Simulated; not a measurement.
# CH₅FNSi radical: one molecule under many settings, part 2 of 2

Gaussian basis; the settings change from run to run.

### 7 wPBEh/def2-mTZVP

The input, in.yaml:

```yaml
crystal:
  periodic: [false, false, false]
  atoms:
    - {symbol: C, position_ang: [-0.394081, 1.112026, -0.371788]}
    - {symbol: Si, position_ang: [-0.145814, -0.646657, 0.154161]}
    - {symbol: N, position_ang: [1.352949, -0.771582, 1.010697]}
    - {symbol: F, position_ang: [-0.231671, -1.584617, -1.146396]}
    - {symbol: H, position_ang: [0.400013, 1.432152, -1.049858]}
    - {symbol: H, position_ang: [-0.390539, 1.771121, 0.498684]}
    - {symbol: H, position_ang: [-1.351504, 1.218458, -0.887213]}
    - {symbol: H, position_ang: [-1.187652, -1.126366, 1.097249]}
    - {symbol: H, position_ang: [2.036999, -1.450935, 0.677463]}
basis:
  gaussian: {orbitals: def2-mTZVP}
magnetization: {spin_polarized: true, initial_magnetization: 1}
hamiltonian: {xc: {name: wPBEh}}
```

Started as:

```sh
> dft run in.yaml --threads 4 --pin off --events-out ev --progress --plain --max-ram 10444MiB
```

What it wrote, shortened:

```text
Functional definition: wPBEh
  name "wPBEh"
  cite "Heyd, Scuseria & Ernzerhof, J. Chem. Phys. 118, 8207 (2003) doi:10.1063/1.1564060"
  cite "Krukau, Vydrov, Izmaylov & Scuseria, J. Chem. Phys. 125, 224106 (2006) doi:10.1063/1.2404663"
  cite "Heyd & Scuseria, J. Chem. Phys. 120, 7274 (2004) doi:10.1063/1.1668634"
  cite "Ernzerhof & Perdew, J. Chem. Phys. 109, 3313 (1998) doi:10.1063/1.476928"
  cite "Perdew, Burke & Ernzerhof, Phys. Rev. Lett. 77, 3865 (1996) doi:10.1103/PhysRevLett.77.3865"
  parent pbe
[...]
908 factors; their error is unknown
106 factors; integrals over basis functions are off by at most 3.4e-7 eV
[...]
mean field -13197.59605017 eV, -485.0027091918 hartree, gradient 3.2e-5 eV, S^2 0.753972; 2 other end points of the search recorded, 0 dependent functions left out
reference -13197.59608858 eV, -485.0027106033 hartree; 21, 20 occupied and 73, 74 virtual orbitals, 908 factors
Total energy: -13197.59608858 eV, -485.0027106033 hartree
```

Wall time 1.6 s (4 threads of Arm Neoverse V2, shared host).

⟨S²⟩ 0.754.

### 8 SPW92/def2-TZVP

Edit in.yaml of step 7 so:

```diff
@@ -13,4 +13,5 @@
 basis:
-  gaussian: {orbitals: def2-mTZVP}
+  gaussian: {orbitals: def2-TZVP}
 magnetization: {spin_polarized: true, initial_magnetization: 1}
-hamiltonian: {xc: {name: wPBEh}}
+hamiltonian: {xc: {name: SPW92}}
+output: {forces: true}
```

Same command.

What it wrote, shortened:

```text
Functional definition: SPW92
  name "SPW92"
  cite "Dirac, Proc. Camb. Phil. Soc. 26, 376 (1930) doi:10.1017/S0305004100016108"
  cite "Slater, Phys. Rev. 81, 385 (1951) doi:10.1103/PhysRev.81.385"
  cite "Perdew & Wang, Phys. Rev. B 45, 13244 (1992) doi:10.1103/PhysRevB.45.13244"
[...]
963 factors; their error is unknown
[...]
mean field -13134.40471428 eV, -482.6804704304 hartree, gradient 3.5e-5 eV, S^2 0.752599; 1 other end points of the search recorded, 0 dependent functions left out
[...]
reference -13134.40474895 eV, -482.6804717047 hartree; 21, 20 occupied and 139, 140 virtual orbitals, 963 factors
Total energy: -13134.40474895 eV, -482.6804717047 hartree
Atom 0 at    -0.394081     1.112026    -0.371788 Å, force     0.031343    -0.304087     0.111719 eV/Å
Atom 1 at    -0.145814    -0.646657     0.154161 Å, force     0.843687     0.059295    -0.009541 eV/Å
Atom 2 at     1.352949    -0.771582     1.010697 Å, force    -0.923458     0.420249    -0.073383 eV/Å
Atom 3 at    -0.231671    -1.584617    -1.146396 Å, force    -0.097886     0.042955    -0.011137 eV/Å
Atom 4 at     0.400013     1.432152    -1.049858 Å, force     0.228415     0.037474    -0.163896 eV/Å
Atom 5 at    -0.390539     1.771121     0.498684 Å, force     0.016393     0.146821     0.254003 eV/Å
Atom 6 at    -1.351504     1.218458    -0.887213 Å, force    -0.270833    -0.026532    -0.134016 eV/Å
Atom 7 at    -1.187652    -1.126366     1.097249 Å, force    -0.167001    -0.056366     0.179214 eV/Å
Atom 8 at     2.036999    -1.450935     0.677463 Å, force     0.339341    -0.319809    -0.152963 eV/Å
Dipole moment:    -0.041211     0.167850    -0.080480 e Å
```

Run time: 1.1 s. Hardware: 4 threads of Arm Neoverse V2, shared host.

Largest force 1.017 eV/Å, dipole 0.92 D, ⟨S²⟩ 0.753.

### 9 rPW86-PBE/cc-pVTZ-DK

This run has multiplicity 4, restricted open-shell orbitals, density fitting with def2-universal-jkfit, rVV10 dispersion.

Edit in.yaml of step 8 so:

```diff
@@ -13,5 +13,5 @@
 basis:
-  gaussian: {orbitals: def2-TZVP}
-magnetization: {spin_polarized: true, initial_magnetization: 1}
-hamiltonian: {xc: {name: SPW92}}
+  gaussian: {orbitals: cc-pVTZ-DK, fitting: {mean_field: def2-universal-jkfit}}
+magnetization: {spin_polarized: false, initial_magnetization: 3}
+hamiltonian: {xc: {name: rPW86-PBE}, dispersion: rvv10}
 output: {forces: true}
```

Same command.

What it wrote, shortened:

```text
Functional definition: rPW86-PBE+rVV10
  name "rPW86-PBE+rVV10"
  cite "Murray, Lee & Langreth, J. Chem. Theory Comput. 5, 2754 (2009) doi:10.1021/ct900365q"
  cite "Perdew, Burke & Ernzerhof, Phys. Rev. Lett. 77, 3865 (1996) doi:10.1103/PhysRevLett.77.3865"
  cite "Vydrov & Van Voorhis, J. Chem. Phys. 133, 244103 (2010) doi:10.1063/1.3521275"
  cite "Sabatini, Gorni & de Gironcoli, Phys. Rev. B 87, 041108(R) (2013) doi:10.1103/PhysRevB.87.041108"
  parent "pbe"
[...]
447 factors; integrals over basis functions are off by at most 1.1e0 eV
[...]
mean field -13233.19973522 eV, -486.3111204845 hartree, gradient 1.8e-6 eV, S^2 3.750000; 12 other end points of the search recorded, 0 dependent functions left out
[...]
reference -13233.19984957 eV, -486.3111246866 hartree; 22, 19 occupied and 172, 175 virtual orbitals, 447 factors
Total energy: -13233.19984957 eV, -486.3111246866 hartree
Relativity: scalar
Atom 0 at    -0.394081     1.112026    -0.371788 Å, force    -0.176120     0.679784    -0.449508 eV/Å
Atom 1 at    -0.145814    -0.646657     0.154161 Å, force    -3.340594     2.126161     1.223938 eV/Å
Atom 2 at     1.352949    -0.771582     1.010697 Å, force    -1.247822     1.006386     0.535606 eV/Å
Atom 3 at    -0.231671    -1.584617    -1.146396 Å, force     0.830771    -0.680979    -0.436507 eV/Å
Atom 4 at     0.400013     1.432152    -1.049858 Å, force     0.112637     0.023057    -0.058999 eV/Å
Atom 5 at    -0.390539     1.771121     0.498684 Å, force     0.094345    -0.127109     0.060093 eV/Å
Atom 6 at    -1.351504     1.218458    -0.887213 Å, force    -0.290393     0.053304    -0.277029 eV/Å
Atom 7 at    -1.187652    -1.126366     1.097249 Å, force    -0.216437    -0.320438    -0.068071 eV/Å
Atom 8 at     2.036999    -1.450935     0.677463 Å, force     4.233614    -2.760164    -0.529522 eV/Å
Dipole moment:    -0.351119     0.408410     0.027317 e Å
```

Run time: 23 s. Hardware: 4 threads of Arm Neoverse V2, shared host; peak memory 0.47 GiB.

Largest force 5.082 eV/Å, dipole 2.59 D.

### 10 PBEsol/ANO-RCC-VTZP

This run has density fitting with cc-pVTZ-jkfit, D3(BJ) dispersion.

Edit in.yaml of step 9 so:

```diff
@@ -13,5 +13,5 @@
 basis:
-  gaussian: {orbitals: cc-pVTZ-DK, fitting: {mean_field: def2-universal-jkfit}}
-magnetization: {spin_polarized: false, initial_magnetization: 3}
-hamiltonian: {xc: {name: rPW86-PBE}, dispersion: rvv10}
+  gaussian: {orbitals: ANO-RCC-VTZP, fitting: {mean_field: cc-pVTZ-jkfit}}
+magnetization: {spin_polarized: true, initial_magnetization: 1}
+hamiltonian: {xc: {name: PBEsol}, dispersion: d3bj}
 output: {forces: true}
```

The command is unchanged.

What it wrote, shortened:

```text
Functional definition: PBEsol
  name "PBEsol"
  cite "Perdew et al., Phys. Rev. Lett. 100, 136406 (2008) doi:10.1103/PhysRevLett.100.136406"
  cite "Perdew, Burke & Ernzerhof, Phys. Rev. Lett. 77, 3865 (1996) doi:10.1103/PhysRevLett.77.3865"
  parent pbesol
[...]
508 factors; integrals over basis functions are off by at most 4.2e-1 eV
[...]
mean field -13183.39762317 eV, -484.4809266235 hartree, gradient 1.7e-5 eV, S^2 0.753051; 3 other end points of the search recorded, 0 dependent functions left out
[...]
reference -13183.39769020 eV, -484.4809290869 hartree; 21, 20 occupied and 173, 174 virtual orbitals, 508 factors
Total energy: -13183.45676973 eV, -484.4831002196 hartree
Relativity: scalar
Atom 0 at    -0.394081     1.112026    -0.371788 Å, force    -0.001726    -0.065939     0.044131 eV/Å
Atom 1 at    -0.145814    -0.646657     0.154161 Å, force     0.422247     0.213377     0.295769 eV/Å
Atom 2 at     1.352949    -0.771582     1.010697 Å, force    -0.382919     0.353523     0.208420 eV/Å
Atom 3 at    -0.231671    -1.584617    -1.146396 Å, force    -0.121494    -0.338946    -0.520522 eV/Å
Atom 4 at     0.400013     1.432152    -1.049858 Å, force     0.213118     0.053643    -0.163278 eV/Å
Atom 5 at    -0.390539     1.771121     0.498684 Å, force     0.010369     0.155860     0.233170 eV/Å
Atom 6 at    -1.351504     1.218458    -0.887213 Å, force    -0.256176    -0.007003    -0.130067 eV/Å
Atom 7 at    -1.187652    -1.126366     1.097249 Å, force    -0.182465    -0.067246     0.185546 eV/Å
Atom 8 at     2.036999    -1.450935     0.677463 Å, force     0.299046    -0.297269    -0.153169 eV/Å
Dipole moment:    -0.028740     0.176224    -0.062051 e Å
```

Wall time 4.7 s (4 threads of Arm Neoverse V2, shared host).

Largest force 0.633 eV/Å, dipole 0.91 D, ⟨S²⟩ 0.753.

### 11 The runs in one table

```
               level  charge  multiplicity               geometry  functions  energy (eV)   time
     HF/x2c-TZVPPall       0             2                 shaken        205   -13183.317  2.4 s
     PBE-QIDH/STO-3G       0             2                 shaken         29   -13036.655  1.4 s
       RPA/6-31++G**       0             2                relaxed        110   -13182.748  1.9 s
      revPBE/cc-pVDZ       0             2  relaxed, point charge         85   -13200.317  3.2 s
  LC-wPBE/def2-TZVPP       0             2                 shaken        205   -13197.067  4.3 s
    wPBEh/def2-mTZVP       0             2                relaxed         94   -13197.596  1.6 s
     SPW92/def2-TZVP       0             2                relaxed        160   -13134.405  1.1 s
rPW86-PBE/cc-pVTZ-DK       0             4                relaxed        194   -13233.200   23 s
 PBEsol/ANO-RCC-VTZP       0             2                relaxed        194   -13183.457  4.7 s
```

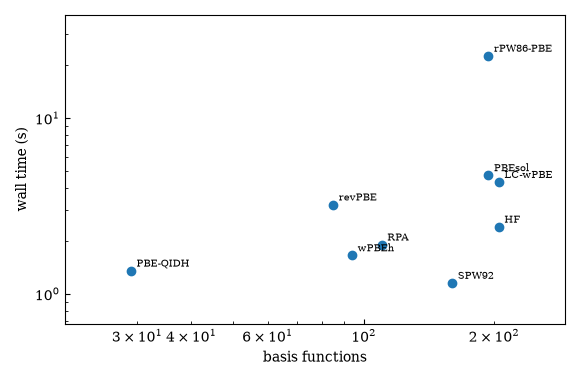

Wall time against the number of basis functions (shared host).

### 12 Outcome

The summary covers parts 1 to 2.

| quantity | value |
| --- | --- |
| runs | 9 |
| quickest | SPW92/def2-TZVP, 1.1 s |
| slowest | rPW86-PBE/cc-pVTZ-DK, 23 s |
| spread of total energies, same state and geometry | 63.2 eV |
| dipole, same state and geometry | 0.91 to 0.92 D |

In words: rPW86-PBE/cc-pVTZ-DK took 20 times as long as SPW92/def2-TZVP. The jobs differ in tasks and options as well as level. Total energies at one charge and spin differ by 63 eV between levels, so only differences within one level mean anything. Some of these runs are scalar-relativistic and others not, which shifts the totals of all-electron atoms past neon by several eV an atom and more; core potentials, where a basis has them, take the core out of the total altogether. At the PBE0-D4/def2-TZVP geometry and in the same state, the sound runs without point charges leave forces up to 1.02 eV/Å (SPW92/def2-TZVP), against 11.2 eV/Å where the atoms were moved.
